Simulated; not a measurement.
# Al3Cu: what the fields show

The calculation's input:

```
crystal:
  lattice:
    - [3.8548798307, 0.0, 0.0]
    - [0.0, 3.8548798307, 0.0]
    - [0.0, 0.0, 3.8548798307]
  atoms:
    - { symbol: Al, position: [-0.0346780582, 0.482722181, 0.5] }
    - { symbol: Al, position: [0.4740832715, -0.0231187055, 0.5] }
    - { symbol: Al, position: [0.4740832715, 0.482722181, 0.0] }
    - { symbol: Cu, position: [0.0367326626, 0.0244884417, 0.0] }
basis:
  ecutwfc: 520.0
kpoints:
  mp_grid: { grid: [10, 10, 10] }
hamiltonian:
  xc: lda
  pseudopotentials: { kind: paw, paw: { folder: soft_1 } }
scf:
  occupations: { method: gaussian, width: 0.15 }
output:
  forces: true
  stress: true
  eigenvalues: true
  write_density: true
  write_potential: true
  elf: true
  volumetric_format: npy
```

Command:

```sh
dft run input.yaml --threads 2 --pin off --max-ram 4096MiB --backend cpu --events-out ev --progress --plain --runs-dir out
```

Below, planes, directions and counts refer to the conventional cell (a = 3.85 Å, b = 3.85 Å, c = 3.85 Å, α = 90.00°, β = 90.00°, γ = 90.00°).

Space group Pm; a point of a scan over the structure, not its minimum; a structure from a database of computed crystals, not necessarily the ambient phase; not relaxed (largest force 0.7 eV/Å); computed without spin polarisation; PAW files of the earlier set (soft_1).

The calculation used an electronic-structure code, DFT LDA, scalar-relativistic, plane waves, PAW.

Core electrons are frozen (PAW), and the valence fields are smoothed inside the atomic spheres.

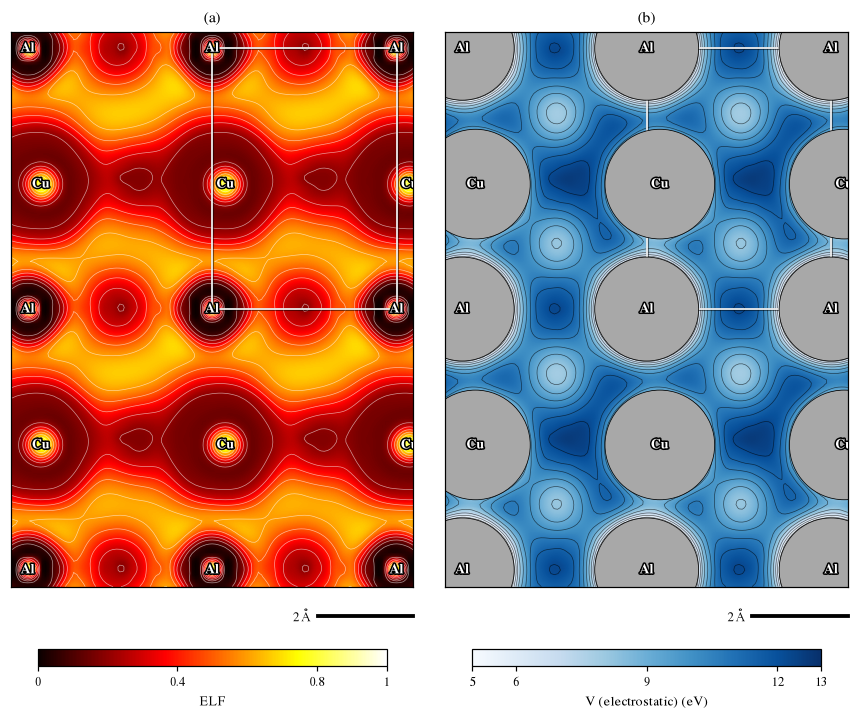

Figure 1. (a) ELF; (b) electrostatic potential energy of an electron on the (011) plane of the conventional cell. Grey discs cover the atomic cores in the potential map.

Interpret the plot.

- Atoms in the plane: Al and Cu.
- Al–Cu (2.63 Å): the ELF peaks at about 0.60 between the atoms.
- The features right at Cu lie inside the PAW spheres, where the map follows smoothed inner orbitals and isn't to be read closely.
- Outside the cores the potential energy rises away from the atoms and is highest about 1.9 Å from the nearest atoms; its zero is arbitrary.

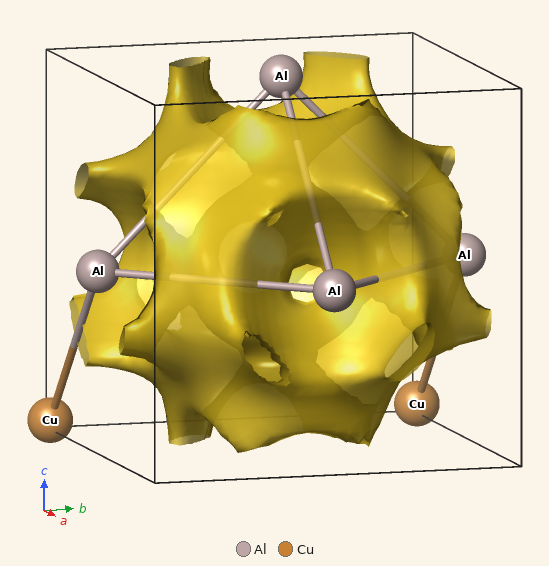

Figure 2. Isosurface of the electron localisation function at 0.55 (yellow), seen slightly off an axis. Core shells and regions of very low density are left out. Sticks mark near contacts.

What do the ELF domains correspond to?

At this value the surface marks out one network that runs through the whole crystal, counted in one cell of 4 atoms. Any copies at cell faces, edges or corners count once.


Al–Cu (2.44 Å): the ELF peaks at about 0.65 between the atoms. Al–Al (2.69 Å): the ELF peaks at about 0.70 between the atoms.

Metal or insulator at this level of theory?

It is gapless in this calculation (a metal or semimetal).

Run time: the LDA single point behind this (4 atoms in its input) needed 61 s of wall time on 2 threads of Arm Neoverse N1, with a peak memory of 0.66 GiB. The host was shared, and the program was a development build.
